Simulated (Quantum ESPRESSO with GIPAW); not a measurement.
# NaPNH₃O₃: ³¹P shift tensor and powder pattern

NaPNH₃O₃ in the hexagonal space group P6₃. GIPAW with PBEsol, as programmed for Quantum ESPRESSO, gave the shielding tensors, after the atoms had been relaxed in the given cell. The plot shows what the P site would give in a powder that doesn't spin, from the shielding tensor alone; couplings to other nuclei are left out, and 4.1 ppm of broadening is added. No reference line is used, so all values count from the isotropic shift.

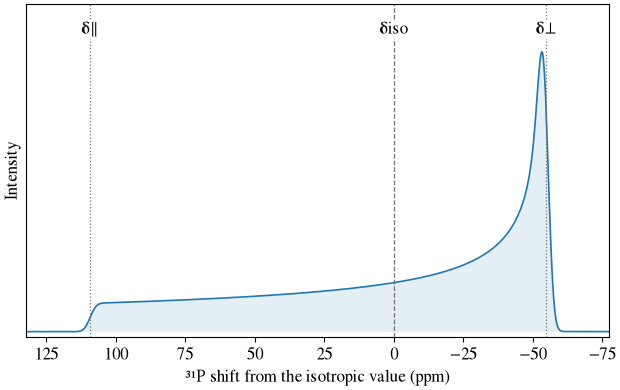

Each P atom has three O and one N at 1.53 to 1.78 Å. Two of the three principal shifts coincide, so the pattern has one high edge at δ⊥ = −54.6 ppm, where the field lies across the unique axis, and runs out at δ∥ = 109.2 ppm, where it lies along it. Far more crystallites have the axis across the field than along it, which is why the edge at δ⊥ is the high one. The span is 163.8 ppm. Fast spinning at the magic angle would gather all this into one line at zero, the mean of the three. The structure is taken as given: this run doesn't tell whether it is the form that the compound takes at room conditions.

Unless a measurement is named, the values are calculated.

Measured cost of this study's runs, whether or not they are used above (PBEsol, NaPH3NO3, 18 atoms, k-mesh 3×3×3, cutoff 75 Ry), all on 4 MPI ranks of Arm Neoverse V2, shared host:

| program | run | wall time |
| --- | --- | --- |
| Quantum ESPRESSO's pw.x | SCF | 1.9 min |
| Quantum ESPRESSO's gipaw.x | NMR shieldings | 8.8 min |

Each time is that of one step. Some steps read the files of earlier runs, which need not all be listed here.

[This study's Quantum ESPRESSO runs used a patched development version (8.0dev).]
